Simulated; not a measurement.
## Dielectric function and optical constants of KI

What colour and refractive index does KI have at this level of theory?

Method: DFT, PBE, plane-wave PAW, default files, scalar-relativistic, independent-particle optical response without local fields.

## 1. The starting structure

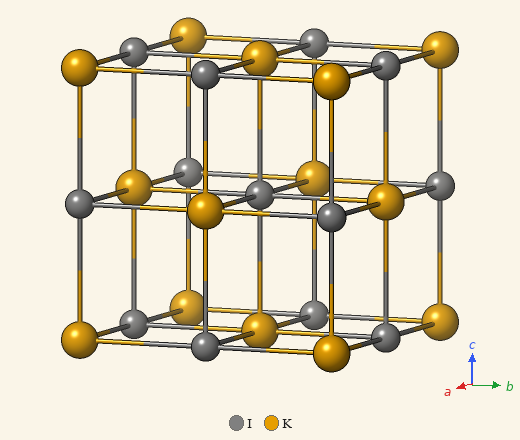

The starting structure, seen slightly off an axis (iodine grey, potassium orange). This picture shows the conventional cell, with its axes. Some periodic images of atoms are drawn too.

## 2. Ground state and bands

The self-consistent density comes first; it also tells whether there is a gap, which decides the occupations and the need for a Drude term.

This step: DFT, PBE, plane-wave PAW, default files, scalar-relativistic, ground state.

File input.yaml:

```yaml
crystal:
  lattice:
    - [0.0, 3.532775, 3.532775]
    - [3.532775, 0.0, 3.532775]
    - [3.532775, 3.532775, 0.0]
  atoms:
    - { symbol: I, position: [0.5, 0.5, 0.5] }
    - { symbol: K, position: [0.0, 0.0, 0.0] }
kpoints:
  mp_grid: { grid: [6, 6, 6] }
  band_path:
    path:
      - [[0.0, 0.0, 0.0], [0.5, 0.0, 0.5], [0.5, 0.25, 0.75], [0.375, 0.375, 0.75], [0.0, 0.0, 0.0], [0.5, 0.5, 0.5], [0.625, 0.25, 0.625], [0.5, 0.25, 0.75], [0.5, 0.5, 0.5], [0.375, 0.375, 0.75]]
      - [[0.625, 0.25, 0.625], [0.5, 0.0, 0.5]]
    npoints: 6
scf:
  occupations: { method: fermi_dirac, width: 0.05 }
  n_extra_bands: 6
hamiltonian:
  xc: pbe
  pseudopotentials: { kind: paw }
output:
  forces: true
  stress: true
  populations: true
  write_bands: true
  write_density: true
  write_potential: true
  elf: true
  volumetric_format: npy
```

Run with:

```console
$ dft run input.yaml --threads 4 --pin off --max-ram 8192MiB --backend cpu --events-out ev --progress --plain --runs-dir out
```

Numbers of over 12 decimals in the logs are rounded to 6 here.

The program printed:

```text
scf.n_extra_bands = 6 over 13 filled bands (N_el = 26.0): the run solves 19 bands
Engine: dft, x86_64-unknown-linux-gnu
Pseudopotentials: kind: paw
Pseudopotential: I, paw, valence charge 17, recommended cutoff 420 eV (normal), I.paw
Pseudopotential: K, paw, valence charge 9, recommended cutoff 420 eV (normal), K.paw
Functional definition: PBE
  parameter kappa = 0.804
  parameter beta = 0.066725
  exchange = pbe_x(kappa = kappa, mu = beta*pi^2/3)
  correlation = pbe_c(beta = beta)
Crystal: 2 atoms, lattice volume = 88.182 Å³
Basis set: ecut = 420 eV, 1759 PW (Γ), exchange–correlation on 72×72×72 points (8 copies of the dense FFT grid, shifted against one another)
Bands: 19, of which v1, the nominal top of the filled ones, is band 13 counted from 1 (12 counted from 0)
Symmetry: 48 space group operations
Space group: Fm-3m (ITA 225), of the structure as read, at distance tolerance 4.5e-5 Å
k-points: 16 of 216
Non-local potential: I, projectors of the file, l = 0: 2, l = 1: 2, l = 2: 2, l = 3: 2
Non-local potential: K, projectors of the file, l = 0: 3, l = 1: 2, l = 2: 2
PAW form: soft (Blöchl's): semilocal exchange-correlation on the pseudo side does not see the compensation charge
PAW one-centre angular grid: I, 590 points (default); XC on 64 Gauss nodes
PAW one-centre angular grid: K, 110 points (default); XC on 64 Gauss nodes
Initial density: superposition of atomic densities (neutral atoms: chi_scale 0, normalization atom), corrected by the library's trained network
Initial wavefunctions: pseudopotential atomic-orbital guess
Functional: x = pbe(κ = 0.804, μ = 0.219515), c = pbe(β = 0.066725)
SCF iter   1: F=—  HF=-9053.690496 eV  |F-HF|=—  |Δ(HF+E_count)|=         —  Δρ=2.45e-4  dr2=4.79e-5  ethr=1.77e-3  ⟨swp⟩=7.4  Hψ=1781  notcnv=0  defer=2
preconditioner: auto → none  [insulator: Δε(μ)=3.960 eV  Ē_g=14.328 eV  σ=0.050 eV  W_gap=1.00  n_scr=14 (ndim 8)  ℏωp=14.8 eV  f_vac=0.139  D(μ)=0.00/eV (n_scr^D=0)  ε∞_Penn≈2.1]
SCF iter   2: F=—  HF=-9053.690002 eV  |F-HF|=—  |Δ(HF+E_count)|=   4.95e-4  Δρ=3.18e-4  dr2=1.77e-4  ethr=1.84e-7  ⟨swp⟩=3.6  Hψ=869  notcnv=0  defer=5
SCF iter   3: F=—  HF=-9053.689947 eV  |F-HF|=—  |Δ(HF+E_count)|=   5.46e-5  Δρ=1.67e-4  dr2=4.48e-5  ethr=1.84e-7  ⟨swp⟩=2.0  Hψ=485  notcnv=0  defer=5
SCF iter   4: F=—  HF=-9053.689941 eV  |F-HF|=—  |Δ(HF+E_count)|=   5.70e-6  Δρ=2.46e-5  dr2=7.80e-7  ethr=1.72e-7  ⟨swp⟩=2.0  Hψ=485  notcnv=0  defer=5
iter 5 did not close the SCF: its close was put off for the readings that it lacked (scf_convergence_deferred on its scf_iter line)
SCF iter   5: F=-9053.689942 eV  HF=-9053.689942 eV  |F-HF|=6.60e-8  |Δ(HF+E_count)|=   9.98e-7  Δρ=6.81e-6  dr2=6.59e-8  ethr=3.00e-9  ⟨swp⟩=2.0  Hψ=485  notcnv=0  defer=5
SCF iter   6: F=-9053.689942 eV  HF=-9053.689942 eV  |F-HF|=1.68e-8  |Δ(HF+E_count)|=   2.42e-8  Δρ=2.83e-6  dr2=1.51e-8  ethr=2.54e-10  ⟨swp⟩=9.8  Hψ=2143  notcnv=0
SCF 1 converged in 6 iterations: F = -9053.689942 eV  dr2 = 1.51e-8
  greatest PAW one-centre occupation: 0.999 electrons in one spin orbital (limit 2), on the I atom at site 0 (counted from 0), in its partial waves of l = 2
NSCF: frozen V_eff on 62 k-points
SCF converged after 6 iterations
Free energy (F): -9053.689942 eV
Harris-Foulkes:  -9053.689942 eV  (|F-HF|=1.68e-8)
Internal energy: -9053.689942 eV  (E = F + TS)
E sigma→0 (E₀):  -9053.689942 eV
Fermi energy:    4.301434 eV
--- Per-component energies (eV) ---
  E_band       = -521.551905
  E_kinetic    = 443.092369
  E_local      = -2830.528669  (includes V_loc(G=0)·N_el)
  E_nonlocal   = -77.391115
  E_hartree    = 1342.096538
  E_xc         = -263.476397
  E_vxc        = -293.790997  (∫ρ·V_xc dr)
  E_paw        = -5599.050304  (= ΣΔE_a)
  E_vpaw       = -447.119085  (= ΣTr[D̂ρ^β])
  E_aug_tail   = -0.000007  (compensation charges beyond the density's cutoff)
  E_ewald      = -2068.432357
  E_smearing   = -0.000000  (= −TS)
  E_closure    = -0.000000  (closes the sum)
  Σ components = -9053.689942   (vs F -9053.689942, Δ=0.00e0)
--- Forces (eV/Å), atoms counted from 1 ---
  atom   1  I      0.00000000    -0.00000000    -0.00000000
  atom   2  K     -0.00000000     0.00000000     0.00000000
  max |Σ_I F_I| component: 5.45e-29 eV/Å
--- Stress (GPa, compression-positive) ---
        0.585840      -0.000000      -0.000000
       -0.000000       0.585840       0.000000
        0.000000       0.000000       0.585840
  P = ⅓ Tr σ = 0.5858 GPa (5.858 kbar)
--- Band table (eV; the first three rows and the last of 16) ---
  k-point 0: bands = [... 9 lower, -8.2352, 2.2666, 2.2666, 2.2666, 6.2335, 8.7737, 8.7737, 8.7737, ... 2 higher]
  k-point 1: bands = [... 9 lower, -8.1627, 1.8494, 2.1762, 2.1762, 6.8564, 8.6929, 9.0642, 9.0642, ... 2 higher]
  k-point 2: bands = [... 9 lower, -8.0245, 1.2129, 2.0087, 2.0087, 7.6207, 9.2921, 9.7694, 9.7694, ... 2 higher]
  k-point 15: bands = [... 9 lower, -8.0483, 1.3976, 1.7058, 1.7238, 7.9401, 8.6670, 9.6795, 10.5848, ... 2 higher]
--- Löwdin populations: 2 sites ---
  site symbol       q [e]
     0      I     17.6472
     1      K      8.3031
  spilling = 0.001913 (of n_electrons = 26.000000)
```

The job ended after 1 s (4 threads of Intel Xeon Platinum 8488C (Sapphire Rapids), shared host; peak memory 0.42 GiB; 3.2 s of CPU time).

Reading the cycles: dr2 is the Hartree energy of the density residual (eV), the measure of convergence; HF is the Harris–Foulkes estimate of the energy, which meets the free energy F at convergence.

This step gave:

* free energy: -9053.6899 eV
* Fermi energy: 4.301 eV
* gap by band count: 3.967 eV
* electrons: 26
* symmetry operations: 48
* pressure: 0.5858 GPa
* gap on the k-mesh: 3.967 eV
* volume: 88.18 Å³
* gap on the path: 3.967 eV
* least direct gap on the path: 3.967 eV

There is a gap, 3.97 eV on the path, so no carriers' term is needed. The cell is left with a pressure of 0.6 GPa, as it stands unrelaxed at this level.

Electronic bands along the path, in eV, zero at the Fermi level; v1 is the highest filled band, c1 the lowest empty one:

```csv
point,v3,v2,v1,c1,c2,c3,c4
Γ,-2.04,-2.04,-2.04,1.93,4.47,4.47,4.47
X,-3.03,-2.40,-2.40,2.91,3.74,6.07,6.67
W,-2.76,-2.76,-2.63,4.44,4.44,4.61,6.15
K,-2.89,-2.79,-2.42,3.58,4.61,5.59,6.24
Γ,-2.04,-2.04,-2.04,1.93,4.47,4.47,4.47
L,-3.35,-2.37,-2.37,3.49,5.67,6.13,6.13
U,-2.89,-2.79,-2.42,3.58,4.61,5.59,6.24
W,-2.76,-2.76,-2.63,4.44,4.44,4.61,6.15
L,-3.35,-2.37,-2.37,3.49,5.67,6.13,6.13
K,-2.89,-2.79,-2.42,3.58,4.61,5.59,6.24
jump to U,-2.89,-2.79,-2.42,3.58,4.61,5.59,6.24
X,-3.03,-2.40,-2.40,2.91,3.74,6.07,6.67
```

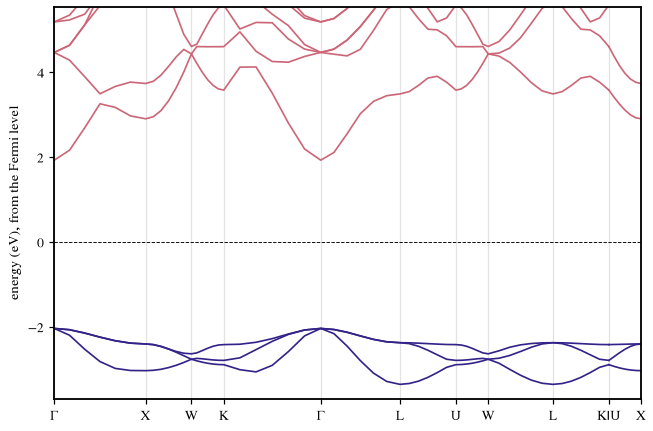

Electronic bands along the path; lines of filled and empty bands in two colours.

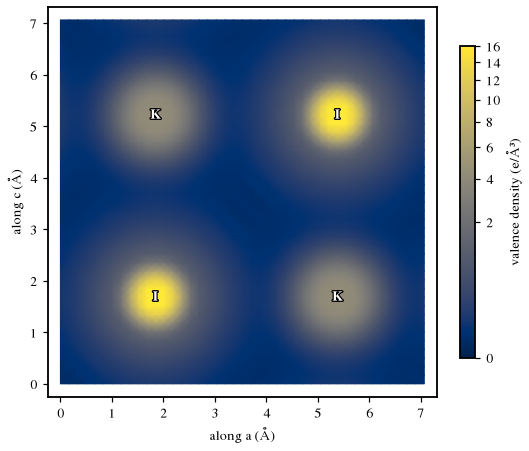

Valence density in the ac plane of the conventional cell at fractional y = 0.000, with atoms of I and K within 0.2 Å of it. It is the smooth field of the valence electrons, not physical close to the nuclei. The map starts off the cell's origin, so that atoms lie inside it. The colour scale is stretched toward low values.

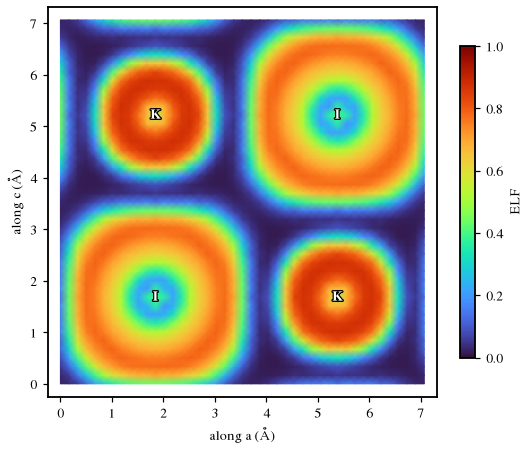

ELF in the ac plane of the conventional cell at fractional y = 0.000, with atoms of I and K within 0.2 Å of it. It is the smooth field of the valence electrons, not physical close to the nuclei. The map starts off the cell's origin, so that atoms lie inside it.

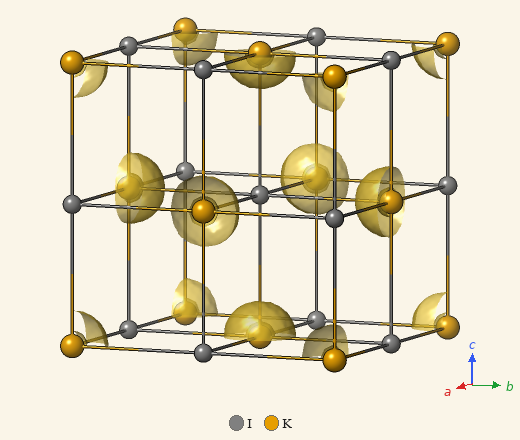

Surface of ELF = 0.8.

## 3. Spectrum

With the density converged, the vertical transitions are summed over the zone.

This step: DFT, PBE, plane-wave PAW, default files, scalar-relativistic, independent-particle optical response without local fields.

input.yaml, the sections that differ from step 2:

```yaml
kpoints:
  mp_grid: { grid: [6, 6, 6] }
scf:
  occupations: { method: fixed }
output:
  optics:
    e_range: [0, 22]
    de: 0.05
    sigma: 0.1
    nscf_kmesh: { grid: [10, 10, 10] }
    bands: { spectra_wanted_up_to: 22 }
# crystal, hamiltonian: as in step 2
```

The program printed:

```text
[...]
Crystal: 2 atoms, lattice volume = 88.182 Å³
Basis set: ecut = 420 eV, 1759 PW (Γ)
Bands: 17, of which v1, the nominal top of the filled ones, is band 13 counted from 1 (12 counted from 0)
Symmetry: 48 space group operations
[...]
k-points: 16 of 216
[...]
SCF iter   1: F=—  HF=-9053.690655 eV  |F-HF|=—  |Δ(HF+E_count)|=         —  Δρ=2.43e-4  dr2=3.55e-5  ethr=1.77e-3  ⟨swp⟩=5.4  Hψ=1261  notcnv=0  defer=29
[...]
SCF iter   9: F=-9053.689942 eV  HF=-9053.689942 eV  |F-HF|=1.09e-11  |Δ(HF+E_count)|=  2.91e-11  Δρ=6.31e-8  dr2=6.41e-12  ethr=1.00e-12  ⟨swp⟩=6.8  Hψ=1341  notcnv=0
SCF 1 converged in 9 iterations: F = -9053.689942 eV  dr2 = 6.41e-12
[...]
NSCF: frozen V_eff on 47 k-points
[...]
output.optics: what the bands over the 55 summed would add to eps1, eps2 and the energy-loss function is held between a lower and an upper bound (5 Lanczos steps). eps1, eps2 and their loss function (loss_summed_bands) are given on every row as the summed bands alone make them. Along an axis, on a row where the two bounds hold the loss function to about 1 % of the greater of itself and 0.5 % of |1/eps|, its cell (loss_completed) is given, with the completed eps1 and eps2 that it is formed of (a cell that is left empty reads nan in the table and null in the record). The two bounds hold it so along every axis on all 441 rows up to 22.000 eV. [rest of the remark cut]
SCF converged after 9 iterations
Free energy (F): -9053.689942 eV
[...]
Internal energy: -9053.689942 eV  (E = F + TS)
E sigma→0 (E₀):  -9053.689942 eV
Fermi energy:    2.266727 eV
[...]
--- Band table (eV; the first three rows and the last of 16) ---
  k-point 0: bands = [... 9 lower, -8.2351, 2.2667, 2.2667, 2.2667, 6.2336, 8.7736, 8.7736, 8.7736]
  k-point 1: bands = [... 9 lower, -8.1626, 1.8495, 2.1763, 2.1763, 6.8564, 8.6929, 9.0642, 9.0642]
  k-point 2: bands = [... 9 lower, -8.0244, 1.2130, 2.0088, 2.0088, 7.6207, 9.2921, 9.7694, 9.7694]
  k-point 15: bands = [... 9 lower, -8.0482, 1.3977, 1.7059, 1.7239, 7.9401, 8.6670, 9.6795, 10.5848]
```

The job ended after 9.4 s (4 threads; peak memory 0.97 GiB; 34 s of CPU time).

Numbers from this step:

* electronic dielectric constant ε∞, mean over x, y and z (by symmetry where fewer were run): 3.239
* absorption onset, first axis (α over 10⁴ cm⁻¹, or the direct gap if that lies higher): 3.968 eV
* main peak of Im epsilon, first axis: 7.731 eV
* centre of weight of the strongest loss peak in the window: 10.22 eV
* least direct gap on the mesh: 3.967 eV
* bands summed: 55
* spectra valid up to: 30.39 eV
* program's estimate of the k-sum error in Im epsilon: 0.06 %
* electrons in the f-sum: 19.99

The Im ε, any direction has structure finer than the step of the table below, so its rows give means over 2 eV, whole bins alone (the curve runs from 0 to 22 eV). Peaks (eV: height): 6.0: 6.62, 7.8: 6.82, 10.9: 1.47, 13.0: 1.77, 20.6: 1.81.

Table of Im ε, any direction by photon energy; means over each step:

```csv
photon energy (eV),"Im ε, any direction"
2,0
4,0.338
6,4.25
8,4.25
10,1.15
12,0.871
14,0.669
16,0.302
18,0.547
20,1.09
```

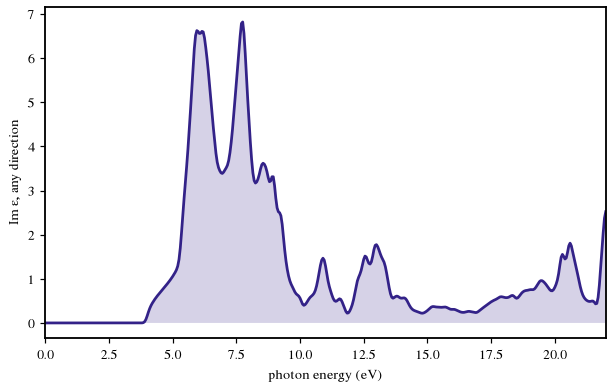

Im ε, any direction against photon energy.

Table of Re ε, any direction by photon energy:

```csv
photon energy (eV),"Re ε, any direction"
0,3.24
2,3.43
4,4.73
6,4.47
8,-1.40
10,-0.478
12,1.07
14,0.220
16,0.765
18,1.14
20,1.37
22,0.676
```

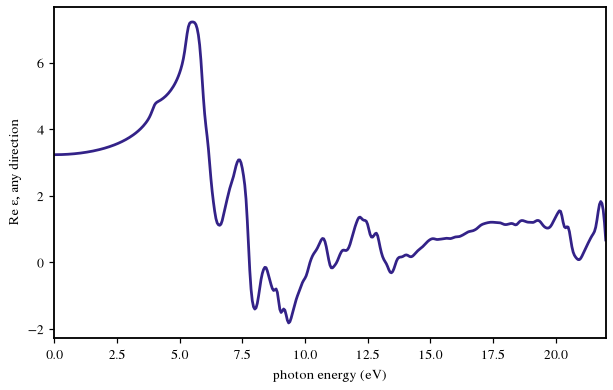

Re ε, any direction, plotted against photon energy.

The loss function −Im 1/ε at q → 0, any direction has structure finer than the step of the table below, so its rows give means over 1 eV, whole bins alone (the curve runs from 0 to 22 eV). Peaks (eV: height): 10.2: 2.41, 11.3: 1.82, 14.3: 2.05, 21.1: 1.34.

The loss function −Im 1/ε at q → 0, any direction by energy loss; means over each step:

```csv
energy loss (eV),"loss function −Im 1/ε at q → 0, any direction"
3,0
4,0.0101
5,0.0327
6,0.106
7,0.195
8,0.217
9,0.283
10,1.12
11,1.05
12,0.608
13,0.618
14,1.65
15,0.683
16,0.445
17,0.242
18,0.338
19,0.362
20,0.398
21,0.832
```

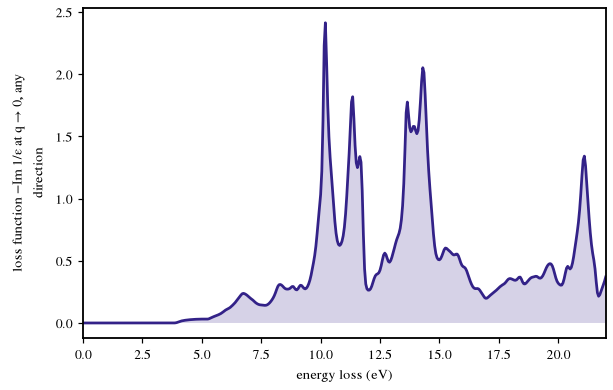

Loss function −Im 1/ε at q → 0, any direction, plotted against energy loss.

The reflectivity at normal incidence, any direction has structure finer than the step of the table below, so its rows give means over 1 eV, whole bins alone (the curve runs from 0 to 22 eV). Peaks (eV: height): 6.2: 29.2, 8.0: 38.1, 9.6: 52.9, 11.1: 21.6, 13.5: 26.7, 20.9: 15.4.

The reflectivity at normal incidence, any direction by photon energy; means over each step:

```csv
photon energy (eV),"reflectivity at normal incidence, any direction (%)"
1,8.36
2,8.96
3,10.3
4,13.4
5,18.1
6,27.6
7,20.6
8,32.0
9,37.7
10,34.6
11,12.9
12,3.98
13,14.6
14,13.6
15,2.59
16,1.15
17,0.642
18,1.74
19,2.79
20,4.87
21,9.86
```

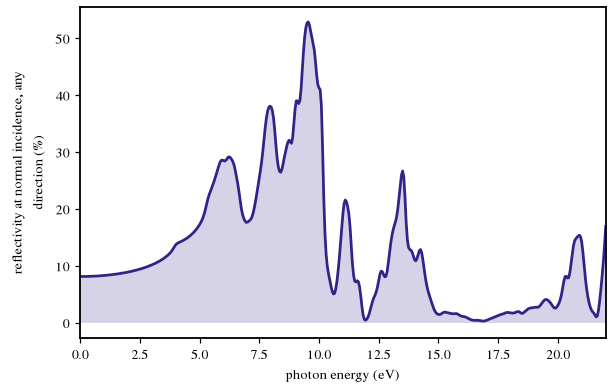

Reflectivity at normal incidence, any direction, plotted against photon energy.

Values under 1 per cm are given as 1. Absorption coefficient, any direction against photon energy:

```csv
photon energy (eV),"absorption coefficient, any direction (1/cm)"
0.00,1
1.00,1
2.00,1
3.00,1
4.00,14743
5.00,1.1e5
6.00,8.1e5
7.00,6.8e5
8.00,1.4e6
9.00,1.4e6
10.00,7.9e5
11.00,9.3e5
12.00,1.9e5
13.00,1.1e6
14.00,6.2e5
15.00,2.5e5
16.00,2.8e5
17.00,2.1e5
18.00,4.8e5
19.00,6.3e5
20.00,6.7e5
21.00,1.3e6
22.00,2.2e6
```

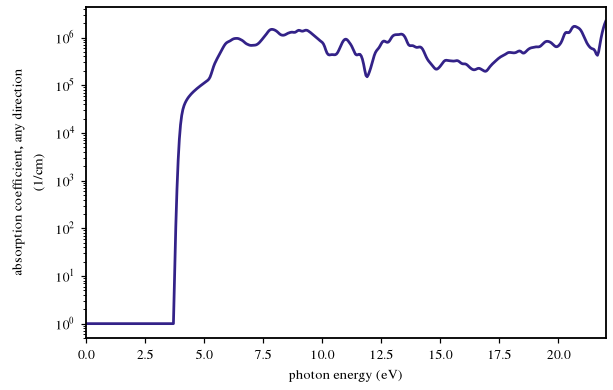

Absorption coefficient, any direction, plotted against photon energy.

Optical constants at common wavelengths, from n + ik = √ε:

```csv
wavelength (nm),n,k,R (%),1/α
1550,1.81,0.000,8.3,over 1 mm
1064,1.82,0.000,8.4,over 1 mm
800,1.83,0.000,8.6,over 1 mm
633,1.85,0.000,8.9,over 1 mm
450,1.91,0.000,9.8,over 1 mm
248,2.40,0.219,17.3,90 nm
193,1.89,1.466,28.0,10 nm
```

Rows near the edge hang on the gap, which this functional as a rule makes too small, and phonon-assisted absorption is left out.

Through 1 µm of it, D65 light comes out colourless (x = 0.314, y = 0.331; 83 % transmitted).

The f-sum over the summed bands holds 20.0 of the cell's 26 electrons outside the frozen cores, 20 of which lie in bands more than 12 eV below the Fermi level, whose transitions come at higher energies. Up to 22 eV the strength has a mean oscillator energy of 9.1 eV, close to the main peak.

(Continued in part 2 of 2.)

[Logs are printed without paths, hosts, clocks, repeated set-up lines and the standing remarks that a program may print on its own settings, such as how far it seeks lower states.]

[Hosts, paths, dates, database ids (printed as entryN), source tags and the programs' standing remarks are cut or masked in the printed files.]
